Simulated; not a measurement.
# TiO2 (Anatase): testing the settings of Wannier runs

Which of these Wannier inputs for TiO2 (Anatase) end well? Each is run as it stands.

Method: plane waves, PAW; the settings change from run to run, as each input shows.

1 further run of the same task is left out (it didn't finish).

### 1 The system as given

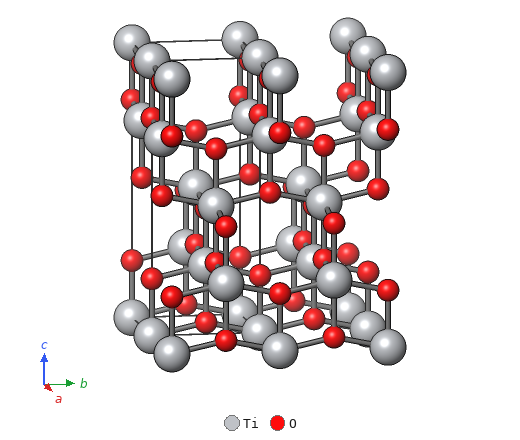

Start, viewed slightly off an axis; titanium light grey, oxygen red. 2×2×1 cells are drawn. Atoms on the faces are drawn again on the opposite ones. The cell drawn here is the conventional one.

As a file:

```xyz
6
Lattice="-1.8889 1.8889 4.7917 1.8889 -1.8889 4.7917 1.8889 1.8889 -4.7917" Properties=species:S:1:pos:R:3 pbc="T T T"
Ti    0.0000    0.0000    0.0000
Ti    0.0000    1.8889    2.3959
O     0.0000    0.0000    1.9865
O     0.0000    1.8889    4.3824
O     0.0000    1.8889    0.4094
O     0.0000    0.0000    7.5969
```

Cell and atoms come from an earlier r2SCAN relaxation. No spin polarisation is used; should the compound be magnetic, its bands and low-energy spectrum would differ.

### 2 Input 1

Contents of input.yaml:

```yaml
crystal:
  lattice:
    - [-1.8888993383, 1.8888993383, 4.7917223664]
    - [1.8888993383, -1.8888993383, 4.7917223664]
    - [1.8888993383, 1.8888993383, -4.7917223664]
  atoms:
    - { symbol: Ti, position: [0.0, 0.0, 0.0] }
    - { symbol: Ti, position: [0.75, 0.25, 0.5] }
    - { symbol: O, position: [0.2072852706, 0.2072852706, 0.0] }
    - { symbol: O, position: [0.9572852706, 0.4572852706, 0.5] }
    - { symbol: O, position: [0.5427147294, 0.0427147294, 0.5] }
    - { symbol: O, position: [0.7927147294, 0.7927147294, 0.0] }
kpoints:
  mp_grid: { grid: [8, 8, 8] }
  band_path:
    path:
      - [[0.0, 0.0, 0.0], [2.665894448069e-17, 2.729149477506e-18, 0.5], [0.25, 0.25, 0.25], [2.078337143943e-17, 0.5, 1.455612502128e-17], [0.0, 0.0, 0.0], [0.5, 0.5, -0.5], [0.2888485079568, 0.7111514920432, -0.2888485079568]]
      - [[-0.2888485079568, 0.2888485079568, 0.2888485079568], [0.0, 0.0, 0.0]]
      - [[2.665894448069e-17, 2.729149477506e-18, 0.5], [-0.07769701591353, 0.07769701591353, 0.5]]
      - [[0.5, 0.5, -0.07769701591353], [0.5, 0.5, -0.5]]
    npoints: 10
hamiltonian:
  xc: pbe
scf:
  occupations: { method: fixed }
  n_extra_bands: 6
output:
  forces: false
  stress: false
  eigenvalues: true
  wannier:
    kmesh: [6, 6, 6]
    projections: [{ species: Ti, l: f }]
    minimise: true
    write_hr: true
    conv_tol: 1.0e-08
    max_iter: 1000
```

The run is started by

```bash
$ dft run input.yaml --threads 4 --pin off --max-ram 5529MiB --backend cpu --events-out ev --progress --plain --runs-dir out
```

Standard output:

```text
Error: inconsistent input (output.wannier.projections): the file of Ti doesn't list 4f, and it can't be added: PBE doesn't bind the shell 4f of the free atom, whose level lies at +1.05 eV. Type an atom or ion with it (hamiltonian.pseudopotentials.projection_atoms), take another file or name another shell
```

It took 0.16 s on 4 threads of Intel Xeon Platinum 8175M at 2.50GHz (Skylake/Cascade Lake), shared host; peak memory 0.092 GiB.

**Diagnosis.** The program refused the input. F orbitals are asked of an element that binds none here. Cure: project on valence shells.

### 3 Input 2

Changes to input.yaml since step 2:

```diff
@@ -25,3 +25,3 @@
   occupations: { method: fixed }
-  n_extra_bands: 6
+  n_extra_bands: 16
 output:
@@ -32,3 +32,3 @@
     kmesh: [6, 6, 6]
-    projections: [{ species: Ti, l: f }]
+    projections: [{ species: O, l: s, shell: 2 }, { species: O, l: p, shell: 2 }]
     minimise: true
@@ -37 +37,2 @@
     max_iter: 1000
+    disentanglement: { window: [6.74, 7.29] }
```

The run is started by

```bash
$ dft run input.yaml --threads 4 --pin off --max-ram 5529MiB --backend cpu --events-out ev --progress --plain --runs-dir out
```

Standard output:

```text
Warning: RAYON_NUM_THREADS=4 ignored (pool sized by the plan → 4); use --threads N
basis.fft_grid_basis auto: the FFT boxes are laid along the combinations [[1, 0, 1], [0, 1, 1], [0, 0, 1]] of the cell's own vectors, 3.778, 3.778 and 5.486 Å long. The dense box has 27×27×40 points. Along the cell's own vectors, as sized, it would have 40×40×40, 2.19 times as many. Of the 16 symmetry operations that the crystal satisfies within crystal.symmetry.tolerance (time reversal apart; of a slab, those that keep its plane) the dense box along the cell's own vectors carries 16, and the one as laid loses 14 of those. basis.fft_grid_basis: typed keeps the cell's own vectors: state it where this run's energies or levels are differenced outside the engine with another run's, or held beside a run that keeps those vectors.
scf.n_extra_bands = 16 over 24 filled bands (N_el = 48.0): the run solves 40 bands
Engine: dft, x86_64-unknown-linux-gnu
Pseudopotentials: kind: paw
Pseudopotential: Ti, paw, valence charge 12, recommended cutoff 420 eV (normal), Ti.paw
Pseudopotential: O, paw, valence charge 6, recommended cutoff 420 eV (normal), O.paw
Functional definition: PBE
  parameter kappa = 0.804
  parameter beta = 0.06672455060314922
  exchange = pbe_x(kappa = kappa, mu = beta*pi^2/3)
  correlation = pbe_c(beta = beta)
Crystal: 6 atoms, lattice volume = 68.386 Å³
Basis set: ecut = 420 eV, 1317 PW (Γ), FFT grids on a1+a3, a2+a3, a3
Bands: 40, of which v1, the nominal top of the filled ones, is band 24 counted from 1 (23 counted from 0)
Symmetry: 16 space group operations
Space group: I41/amd (ITA 141), of the structure as read, at distance tolerance 4.1e-5 Å
k-points: 59 of 512
Non-local potential: Ti, projectors of the file, l = 0: 3, l = 1: 2, l = 2: 3, l = 3: 1
Non-local potential: O, projectors of the file, l = 0: 2, l = 1: 2, l = 2: 1
PAW form: soft (Blöchl's): semilocal exchange-correlation on the pseudo side does not see the compensation charge
PAW one-centre angular grid: Ti, 590 points (default); XC on 64 Gauss nodes
PAW one-centre angular grid: O, 110 points (default); XC on 64 Gauss nodes
Initial density: superposition of atomic densities (neutral atoms: chi_scale 0, normalization atom), corrected by the library's trained network
Initial wavefunctions: pseudopotential atomic-orbital guess
Functional: x = pbe(κ = 0.804, μ = 0.2195149727645171), c = pbe(β = 0.06672455060314922)
SCF iter   1: F=—  HF=-7277.476517 eV  |F-HF|=—  |Δ(HF+E_count)|=         —  Δρ=3.44e-3  dr2=2.95e-3  ethr=1.77e-3  ⟨swp⟩=4.0  Hψ=8223  notcnv=0  defer=707
preconditioner: auto → none  [insulator: Δε(μ)=2.199 eV  Ē_g=14.076 eV  n_scr=14 (ndim 8)  ℏωp=25.4 eV  f_vac=0.103  ε∞_Penn≈4.3]
SCF iter   2: F=—  HF=-7277.478153 eV  |F-HF|=—  |Δ(HF+E_count)|=   1.64e-3  Δρ=2.49e-3  dr2=3.01e-3  ethr=6.14e-6  ⟨swp⟩=2.6  Hψ=3986  notcnv=0  defer=825
SCF iter   3: F=—  HF=-7277.478021 eV  |F-HF|=—  |Δ(HF+E_count)|=   1.32e-4  Δρ=1.43e-3  dr2=8.03e-4  ethr=6.14e-6  ⟨swp⟩=2.0  Hψ=2667  notcnv=0  defer=826
SCF iter   4: F=—  HF=-7277.478224 eV  |F-HF|=—  |Δ(HF+E_count)|=   2.04e-4  Δρ=6.57e-4  dr2=1.61e-4  ethr=1.67e-6  ⟨swp⟩=2.0  Hψ=2513  notcnv=0  defer=731
SCF iter   5: F=—  HF=-7277.478286 eV  |F-HF|=—  |Δ(HF+E_count)|=   6.19e-5  Δρ=1.46e-4  dr2=7.88e-6  ethr=3.36e-7  ⟨swp⟩=2.3  Hψ=2459  notcnv=0  defer=562
SCF iter   6: F=—  HF=-7277.478290 eV  |F-HF|=—  |Δ(HF+E_count)|=   3.66e-6  Δρ=1.46e-5  dr2=3.69e-8  ethr=2.08e-10  ⟨swp⟩=8.6  Hψ=12292  notcnv=0
SCF iter   7: F=-7277.478290 eV  HF=-7277.478290 eV  |F-HF|=5.59e-10  |Δ(HF+E_count)|=   9.70e-8  Δρ=1.81e-6  dr2=1.38e-9  ethr=7.69e-11  ⟨swp⟩=2.0  Hψ=6866  notcnv=0
SCF 1 converged in 7 iterations: F = -7277.478290 eV  dr2 = 1.38e-9
NSCF: frozen V_eff on 94 k-points
NSCF: frozen V_eff on 34 k-points
the Wannier pass solved 34 of the 216 points of its mesh, and has the states at the others by symmetry: states obtained by the crystal's operations at points that were solved too leave a residual of 4.11e-13 eV (read by the count's bands and the next), within 8.33e-6 eV
SCF converged after 7 iterations
Free energy (F): -7277.478290 eV
Harris-Foulkes:  -7277.478290 eV  (|F-HF|=5.59e-10)
Internal energy: -7277.478290 eV  (E = F + TS)
E sigma→0 (E₀):  -7277.478290 eV
Fermi energy:    7.241678 eV
--- Per-component energies (eV) ---
  E_band       = -457.258633
  E_kinetic    = 1248.157233
  E_local      = -3578.492959  (includes V_loc(G=0)·N_el)
  E_nonlocal   = 196.560360
  E_hartree    = 1388.415506
  E_xc         = -492.880653
  E_vxc        = -624.191996  (∫ρ·V_xc dr)
  E_paw        = -2722.267934  (= ΣΔE_a)
  E_vpaw       = -476.131844  (= ΣTr[D̂ρ^β])
  E_aug_tail   = 0.010058  (compensation charges beyond the density's cutoff)
  E_ewald      = -3316.979902
  E_smearing   = -0.000000  (= −TS)
  E_closure    = -0.000000  (closes the sum)
  Σ components = -7277.478290   (vs F -7277.478290, Δ=0.00e0)
--- Band table (eV; the first three rows and the last of 59) ---
  k-point 0: bands = ["-49.0485", "-48.9897", "-25.5226", "-25.2875", "-25.2875", "-25.2182", "-25.2182", "-25.1319", "-10.3663", "-9.3403", "-9.2196", "-8.8639", "3.3262", "3.4624", "3.4624", "3.8493", "5.2278", "5.2278", "5.2814", "6.4987", "6.5075", "6.5075", "6.8243", "6.8243", "9.4279", "10.1422", "11.3298", "11.3298", "11.3404", "11.3404", "12.3730", "12.5685", "12.6412", "13.6248", "14.8214", "19.3132", "20.7802", "23.5321", "23.5321", "24.9038"]
  k-point 1: bands = ["-49.0457", "-48.9913", "-25.5209", "-25.3150", "-25.2970", "-25.2340", "-25.2183", "-25.1274", "-10.2175", "-9.2503", "-9.1560", "-8.8213", "3.1638", "3.2900", "3.2993", "3.8713", "4.9345", "5.3427", "5.4247", "6.1408", "6.1855", "6.1866", "6.5644", "6.9914", "10.0381", "10.2242", "10.7605", "11.0720", "11.1077", "11.2980", "12.7500", "13.1335", "13.2810", "13.8395", "15.3688", "19.4876", "20.7828", "22.1032", "24.1155", "24.2608"]
  k-point 2: bands = ["-49.0378", "-48.9962", "-25.5166", "-25.3753", "-25.3188", "-25.2723", "-25.2134", "-25.1278", "-9.8271", "-9.0470", "-8.9914", "-8.7229", "2.7158", "2.9708", "3.2075", "4.0498", "4.4323", "4.7712", "4.9109", "5.3075", "5.4875", "6.3106", "6.6920", "7.0517", "10.2573", "10.4266", "10.8214", "11.0173", "11.0710", "11.6075", "13.0466", "14.0019", "14.1422", "14.1927", "16.6881", "19.8844", "20.4689", "21.0077", "22.9033", "24.0047"]
  k-point 58: bands = ["-49.0192", "-49.0192", "-25.3306", "-25.3306", "-25.3104", "-25.3104", "-25.1950", "-25.1950", "-9.7902", "-9.7902", "-9.1286", "-9.1286", "3.5468", "3.5468", "3.5859", "3.5859", "5.2469", "5.2469", "5.9342", "5.9342", "6.0296", "6.0296", "7.1700", "7.1700", "9.7729", "9.7729", "11.0781", "11.0781", "11.6038", "11.6038", "12.2554", "12.2554", "13.1371", "13.1371", "16.7963", "16.7963", "23.2882", "23.2882", "24.0495", "24.0495"]
Error: output.wannier: at mesh point 0 (counted from 0) output.wannier.disentanglement.window holds 2 states for 16 functions, beside 0 of inner shells that are left out. Raise the window's top, and output.wannier.disentanglement.top_band where it is typed. No Wannier file is written
```

It took 13 s on 4 threads of Intel Xeon Platinum 8175M at 2.50GHz (Skylake/Cascade Lake), shared host; peak memory 0.58 GiB.

**Diagnosis.** The run stopped with an error. The outer window holds fewer states than functions. Fix: widen it.

### 4 Summary

```tsv
input	settings	ended	fault	time
1	PBE, 14 functions, 6×6×6	refused	f orbitals are asked of an element that binds none here	0.16 s
2	PBE, 16 functions, 6×6×6, window 6.74 to 7.29 eV	stopped by an error	the outer window holds fewer states than functions	13 s
```

**Reading.** 1 refused, 1 stopped by an error. No run passed without a fault or warning, so no result is quoted.
